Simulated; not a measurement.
# H₂O+ (doublet): one geometry, many settings at distance O1–H2 = 0.804 Å

What do other methods and options give for H₂O+ (doublet) at this geometry, and how long do they take?

The runs use an electronic-structure code, Gaussian basis; the settings change from run to run.

20 further runs of the same task are left out: 16 that didn't finish, 4 set aside as unsound or not needed.

## (1) The geometry

The geometry derives from a PBE0/def2-TZVP stationary point (not a proven minimum). One bond is set to the value named and the two fragments are kept rigid.

3 atoms, charge 1, spin multiplicity 2.

Atoms are counted from 1 here; the program's logs count them from 0.

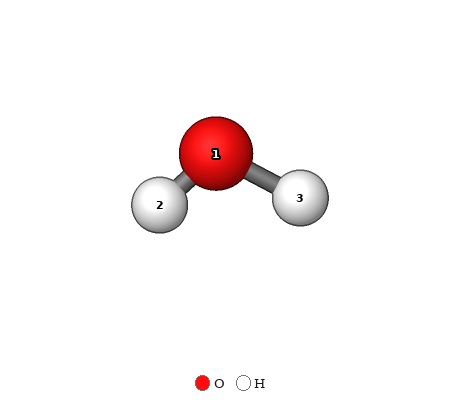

The structure; oxygen red, hydrogen white; atoms are numbered from 1 in the order of the file.

## (2) CCSDT(Q) on UHF/def2-mTZVP

File in.yaml:

```yaml
crystal:
  periodic: [false, false, false]
  atoms:
    - {symbol: O, position_ang: [0.000000, -0.058177, -0.009145]}
    - {symbol: H, position_ang: [0.000000, 0.404269, -0.666838]}
    - {symbol: H, position_ang: [0.000000, 0.519194, 0.811995]}
basis:
  gaussian: {orbitals: def2-mTZVP}
total_charge: 1
magnetization: {spin_polarized: true, initial_magnetization: 1}
correlation: {method: ccsdt_q, electrons: valence}
```

Run with:

```sh
> dft run in.yaml --threads 1 --pin off --events-out ev --progress --plain --max-ram 2393MiB
```

The log of the run:

```text
Functional definition: HF
  name "HF"
  cite "Fock, Z. Phys. 61, 126 (1930) doi:10.1007/BF01340294"
  parent pbe
  exchange = exact_x
  correlation = 0
449 factors; integrals over basis functions are off by at most 2.2e-7 eV
mean field evaluation 1: about -2055.1173 eV, gradient 2.8e1 eV
mean field evaluation 2: about -2055.1175 eV, gradient 2.8e1 eV
mean field evaluation 4: about -2057.4107 eV, gradient 1.1e0 eV
mean field evaluation 8: about -2057.4190 eV, gradient 7.1e-4 eV
mean field evaluation 16: about -2057.4190 eV, gradient 1.6e-6 eV
mean field evaluation 32: about -2055.3355 eV, gradient 3.3e-1 eV
mean field -2057.41896534 eV, -75.6087524074 hartree, gradient 1.6e-6 eV, S^2 0.756373; 1 other end points of the search recorded, 0 dependent functions left out
determinant -2057.41896534 eV, -75.6087524074 hartree, with singles and doubles -2061.86111214 eV, -75.7719982915 hartree
determinant -2055.33759816 eV, -75.5322635747 hartree, with singles and doubles -2059.79611072 eV, -75.6961108890 hartree
1 core orbitals not correlated: weight in the atoms' cores, before any rotation towards them, 1.000 or more for the frozen orbitals, at most 0.000 for the correlated occupied ones
reference -2057.41896534 eV, -75.6087524074 hartree; 4, 3 occupied and 25, 26 virtual orbitals, 449 factors
second order -4.02743578 eV of doubles, -0.00000000 eV of singles
cycle   1  -4.32538784 eV  change   -3.0e-1 eV  update   3.6e-2
cycle   2  -4.48187430 eV  change   -1.6e-1 eV  update   1.3e-2
cycle   3  -4.51505458 eV  change   -3.3e-2 eV  update   5.8e-3
cycle   4  -4.51129778 eV  change    3.8e-3 eV  update   2.4e-3
cycle   5  -4.51317701 eV  change   -1.9e-3 eV  update   1.0e-3
cycle   6  -4.51402636 eV  change   -8.5e-4 eV  update   4.2e-4
cycle   7  -4.51392129 eV  change    1.1e-4 eV  update   1.6e-4
cycle   8  -4.51391961 eV  change    1.7e-6 eV  update   7.4e-5
cycle   9  -4.51391901 eV  change    6.0e-7 eV  update   2.9e-5
cycle  10  -4.51390225 eV  change    1.7e-5 eV  update   1.3e-5
cycle  11  -4.51391505 eV  change   -1.3e-5 eV  update   5.2e-6
cycle  12  -4.51391464 eV  change    4.1e-7 eV  update   1.9e-6
cycle  13  -4.51391648 eV  change   -1.8e-6 eV  update   7.8e-7
cycle  14  -4.51391619 eV  change    2.9e-7 eV  update   3.3e-7
perturbative correction -0.00389592 eV, -0.0001431726 hartree
Total energy: -2061.93677745 eV, -75.7747789404 hartree
```

Run time: 2.8 s. Hardware: 1 thread of AMD EPYC 9B45, shared host.

From the report: ⟨S²⟩ of the determinant 0.756 (pure doublet: 0.75); correlation -4.5178 eV; T1 0.007; largest double amplitude 0.02.

## (3) CCSD(T) on UHF/6-31++G**

Changes to in.yaml since step 2:

```diff
@@ -7,5 +7,6 @@
 basis:
-  gaussian: {orbitals: def2-mTZVP}
+  gaussian: {orbitals: "6-31++G**", point_charges: [{charge: -1.00, position_ang: [4.494, -0.983, -0.689]}]}
 total_charge: 1
 magnetization: {spin_polarized: true, initial_magnetization: 1}
-correlation: {method: ccsdt_q, electrons: valence}
+correlation: {method: ccsd_t, electrons: outside_noble_gas, diis_vectors: 4}
+accuracy: high
```

The command is unchanged.

The log of the run:

```text
Functional definition: HF
  name "HF"
  cite "Fock, Z. Phys. 61, 126 (1930) doi:10.1007/BF01340294"
  parent pbe
  exchange = exact_x
  correlation = 0
541 factors; integrals over basis functions are off by at most 3.1e-9 eV
mean field evaluation 1: about -2057.4339 eV, gradient 2.7e1 eV
mean field evaluation 2: about -2057.4394 eV, gradient 2.7e1 eV
mean field evaluation 4: about -2059.7416 eV, gradient 1.1e0 eV
mean field evaluation 8: about -2059.7497 eV, gradient 8.9e-4 eV
mean field evaluation 16: about -2059.7464 eV, gradient 2.2e-1 eV
mean field evaluation 32: about -2057.7197 eV, gradient 4.2e-4 eV
mean field -2059.74973092 eV, -75.6944064629 hartree, gradient 2.7e-8 eV, S^2 0.756024; 1 other end points of the search recorded, 0 dependent functions left out
determinant -2059.74973092 eV, -75.6944064629 hartree, with singles and doubles -2064.02404897 eV, -75.8514847537 hartree
determinant -2057.71974171 eV, -75.6198057353 hartree, with singles and doubles -2061.97545526 eV, -75.7762003235 hartree
1 core orbitals not correlated: weight in the atoms' cores, before any rotation towards them, 1.000 or more for the frozen orbitals, at most 0.000 for the correlated occupied ones
reference -2059.74973092 eV, -75.6944064629 hartree; 4, 3 occupied and 26, 27 virtual orbitals, 541 factors
second order -3.84794697 eV of doubles, -0.00000000 eV of singles
cycle   1  -4.27442186 eV  change   -2.2e-1 eV  update   1.4e-2
cycle   2  -4.28685247 eV  change   -1.2e-2 eV  update   3.6e-3
cycle   3  -4.28878176 eV  change   -1.9e-3 eV  update   1.4e-3
cycle   4  -4.28932389 eV  change   -5.4e-4 eV  update   4.1e-4
cycle   5  -4.28954076 eV  change   -2.2e-4 eV  update   1.6e-4
cycle   6  -4.28961246 eV  change   -7.2e-5 eV  update   5.2e-5
cycle   7  -4.28962728 eV  change   -1.5e-5 eV  update   2.5e-5
cycle   8  -4.28962723 eV  change    5.4e-8 eV  update   1.7e-5
cycle   9  -4.28962978 eV  change   -2.6e-6 eV  update   1.3e-5
cycle  10  -4.28962891 eV  change    8.7e-7 eV  update   9.7e-6
cycle  11  -4.28962896 eV  change   -4.8e-8 eV  update   5.0e-6
cycle  12  -4.28962733 eV  change    1.6e-6 eV  update   2.0e-6
cycle  13  -4.28962696 eV  change    3.7e-7 eV  update   6.1e-7
cycle  14  -4.28962677 eV  change    1.9e-7 eV  update   2.5e-7
cycle  15  -4.28962671 eV  change    5.6e-8 eV  update   1.1e-7
cycle  16  -4.28962670 eV  change    1.3e-8 eV  update   4.9e-8
cycle  17  -4.28962667 eV  change    2.6e-8 eV  update   2.6e-8
cycle  18  -4.28962667 eV  change    3.1e-9 eV  update   1.7e-8
cycle  19  -4.28962667 eV  change    2.2e-9 eV  update   1.2e-8
cycle  20  -4.28962651 eV  change    1.6e-7 eV  update   3.8e-8
cycle  21  -4.28962649 eV  change    1.8e-8 eV  update   1.1e-8
cycle  22  -4.28962648 eV  change    3.7e-9 eV  update   6.1e-9
cycle  23  -4.28962648 eV  change   3.4e-10 eV  update   4.6e-9
cycle  24  -4.28962648 eV  change  -7.9e-10 eV  update   3.1e-9
cycle  25  -4.28962649 eV  change  -6.6e-10 eV  update   1.6e-9
cycle  26  -4.28962649 eV  change  -1.5e-10 eV  update  6.8e-10
perturbative correction -0.05368612 eV, -0.0019729284 hartree
Total energy: -2064.09304352 eV, -75.8540202570 hartree
```

Wall time 0.33 s (1 thread of AMD EPYC 9B45, shared host).

From the report: ⟨S²⟩ of the determinant 0.756 (pure doublet: 0.75); correlation -4.3433 eV; T1 0.008; largest double amplitude 0.02.

## (4) CCSDTQ on UHF/STO-3G

File in.yaml:

```yaml
crystal:
  periodic: [false, false, false]
  atoms:
    - {symbol: O, position_ang: [0.000000, -0.058177, -0.009145]}
    - {symbol: H, position_ang: [0.000000, 0.404269, -0.666838]}
    - {symbol: H, position_ang: [0.000000, 0.519194, 0.811995]}
basis:
  gaussian: {orbitals: STO-3G, fitting: {mean_field: def2-universal-jkfit}}
total_charge: 1
magnetization: {spin_polarized: true, initial_magnetization: 1}
correlation: {method: ccsdtq, electrons: outside_noble_gas}
scf: {omitted_lower_state_checks: [cluster_reference]}
output: {forces: true}
```

Launched as before.

The log of the run:

```text
Functional definition: HF
  name "HF"
  cite "Fock, Z. Phys. 61, 126 (1930) doi:10.1007/BF01340294"
  parent pbe
  exchange = exact_x
  correlation = 0
these checks for a lower state are left out or cut short: cluster_reference
113 factors; integrals over basis functions are off by at most 5.1e-3 eV
mean field evaluation 1: about -2029.2589 eV, gradient 7.8e0 eV
mean field evaluation 2: about -2029.6405 eV, gradient 1.1e0 eV
mean field evaluation 4: about -2029.6491 eV, gradient 1.1e-1 eV
mean field -2029.64925461 eV, -74.5882343611 hartree, gradient 2.8e-6 eV, S^2 0.754605; 0 other end points of the search recorded, 0 dependent functions left out
1 core orbitals not correlated: weight in the atoms' cores, before any rotation towards them, 1.000 or more for the frozen orbitals, at most 0.000 for the correlated occupied ones
reference -2029.64925461 eV, -74.5882343611 hartree; 4, 3 occupied and 2, 3 virtual orbitals, 113 factors
second order -0.65670872 eV of doubles, -0.00000000 eV of singles
cycle   1  -0.82586055 eV  change   -1.7e-1 eV  update   2.9e-2
cycle   2  -0.91798758 eV  change   -9.2e-2 eV  update   1.2e-2
cycle   3  -0.92334347 eV  change   -5.4e-3 eV  update   3.4e-3
cycle   4  -0.92515303 eV  change   -1.8e-3 eV  update   1.1e-3
cycle   5  -0.92518188 eV  change   -2.9e-5 eV  update   3.4e-4
cycle   6  -0.92525345 eV  change   -7.2e-5 eV  update   1.1e-4
cycle   7  -0.92520782 eV  change    4.6e-5 eV  update   3.3e-5
cycle   8  -0.92522222 eV  change   -1.4e-5 eV  update   8.7e-6
cycle   9  -0.92522070 eV  change    1.5e-6 eV  update   2.8e-6
cycle  10  -0.92522031 eV  change    3.8e-7 eV  update   7.6e-7
the calculation of the forces begins
mean field evaluation 8: about -2029.6493 eV, gradient 2.8e-6 eV
Total energy: -2030.57447492 eV, -74.6222355804 hartree
Atom 0 at     0.000000    -0.058177    -0.009145 Å, force     0.000000   -15.621970    18.812445 eV/Å
Atom 1 at     0.000000     0.404269    -0.666838 Å, force    -0.000000    14.398696   -20.851139 eV/Å
Atom 2 at     0.000000     0.519194     0.811995 Å, force    -0.000000     1.223274     2.038694 eV/Å
Dipole moment:    -0.000000     0.467325     0.044854 e Å
Checks for a lower state left out: cluster_reference
```

Wall time 23 s (1 thread of AMD EPYC 9B45, shared host).

From the report: ⟨S²⟩ of the determinant 0.755 (pure doublet: 0.75); correlation -0.9252 eV; T1 0.006; largest double amplitude 0.05.

## (5) CCSDT(Q)/def2-mTZVP

File in.yaml:

```yaml
crystal:
  periodic: [false, false, false]
  atoms:
    - {symbol: O, position_ang: [0.000000, -0.058177, -0.009145]}
    - {symbol: H, position_ang: [0.000000, 0.404269, -0.666838]}
    - {symbol: H, position_ang: [0.000000, 0.519194, 0.811995]}
basis:
  gaussian: {orbitals: def2-mTZVP}
total_charge: 1
magnetization: {spin_polarized: true, initial_magnetization: 1}
hamiltonian: {xc: {name: PBE}}
correlation: {method: ccsdt_q, electrons: all}
output: {forces: true}
```

Same command.

The log of the run:

```text
Functional definition: PBE
  name "PBE"
  cite "Perdew, Burke & Ernzerhof, Phys. Rev. Lett. 77, 3865 (1996) doi:10.1103/PhysRevLett.77.3865"
  parent pbe
  parameter kappa = 0.804
  parameter beta = 0.06672455060314922
  exchange = pbe_x(kappa = kappa, mu = beta*pi^2/3)
  correlation = pbe_c(beta = beta)
449 factors; integrals over basis functions are off by at most 2.2e-7 eV
mean field evaluation 1: about -2054.8748 eV, gradient 5.6e1 eV
mean field evaluation 2: about -2054.8702 eV, gradient 5.6e1 eV
mean field evaluation 4: about -2064.0928 eV, gradient 4.2e0 eV
mean field evaluation 8: about -2064.1645 eV, gradient 1.2e-2 eV
mean field -2064.16451787 eV, -75.8566468909 hartree, gradient 5.2e-6 eV, S^2 0.751956; 0 other end points of the search recorded, 0 dependent functions left out
reference -2057.22786977 eV, -75.6017297749 hartree; 5, 4 occupied and 25, 26 virtual orbitals, 449 factors
second order -4.60295481 eV of doubles, -0.16328007 eV of singles
cycle   1  -4.98644472 eV  change   -2.2e-1 eV  update   3.3e-2
cycle   2  -5.12417605 eV  change   -1.4e-1 eV  update   1.3e-2
cycle   3  -5.16842712 eV  change   -4.4e-2 eV  update   5.8e-3
cycle   4  -5.16341308 eV  change    5.0e-3 eV  update   2.3e-3
cycle   5  -5.16456619 eV  change   -1.2e-3 eV  update   1.0e-3
cycle   6  -5.16561008 eV  change   -1.0e-3 eV  update   4.1e-4
cycle   7  -5.16560897 eV  change    1.1e-6 eV  update   1.6e-4
cycle   8  -5.16552882 eV  change    8.0e-5 eV  update   7.4e-5
cycle   9  -5.16553986 eV  change   -1.1e-5 eV  update   2.7e-5
cycle  10  -5.16552879 eV  change    1.1e-5 eV  update   1.2e-5
cycle  11  -5.16554795 eV  change   -1.9e-5 eV  update   5.3e-6
cycle  12  -5.16554509 eV  change    2.9e-6 eV  update   1.8e-6
cycle  13  -5.16554554 eV  change   -4.6e-7 eV  update   7.5e-7
perturbative correction -0.00435748 eV, -0.0001601345 hartree
the calculation of the forces begins
mean field evaluation 16: about -2057.2283 eV, gradient 1.2e1 eV
Total energy: -2062.39777280 eV, -75.7917202069 hartree
Atom 0 at     0.000000    -0.058177    -0.009145 Å, force     0.000000    -9.979002    14.153671 eV/Å
Atom 1 at     0.000000     0.404269    -0.666838 Å, force    -0.000000     9.947382   -14.405571 eV/Å
Atom 2 at     0.000000     0.519194     0.811995 Å, force    -0.000000     0.031620     0.251900 eV/Å
Dipole moment:    -0.000000     0.412352     0.072624 e Å
```

Run time: 30 s. Hardware: 1 thread of AMD EPYC 9B45, shared host; peak memory 0.75 GiB.

From the report: ⟨S²⟩ of the determinant 0.752 (pure doublet: 0.75); correlation -5.1699 eV; T1 0.007; largest double amplitude 0.02. The orbitals are Kohn-Sham ones, so correlation energy and T1 don't compare with those on Hartree-Fock orbitals.

## (6) The runs in one table

| level | correlated | functions | energy (eV) | time |
| --- | --- | --- | --- | --- |
| CCSDT(Q) on UHF/def2-mTZVP | valence | 30 | -2061.9368 | 2.8 s |
| CCSD(T) on UHF/6-31++G** (beside a point charge) | outside noble gas | 31 | -2064.0930 | 0.33 s |
| CCSDTQ on UHF/STO-3G | outside noble gas | 7 | -2030.5745 | 23 s |
| CCSDT(Q)/def2-mTZVP (on PBE orbitals) | all | 30 | -2062.3978 | 30 s |

## (7) Results

| quantity | value |
| --- | --- |
| runs | 4 |
| quickest | CCSD(T) on UHF/6-31++G** (beside a point charge), 0.33 s |
| slowest | CCSDT(Q)/def2-mTZVP (on PBE orbitals), 30 s |

Total energies in different bases, with other cores or another treatment of relativity can't be set against each other. CCSDT(Q)/def2-mTZVP (on PBE orbitals) took 91 times as long as CCSD(T) on UHF/6-31++G** (beside a point charge); the jobs differ in more than the method.
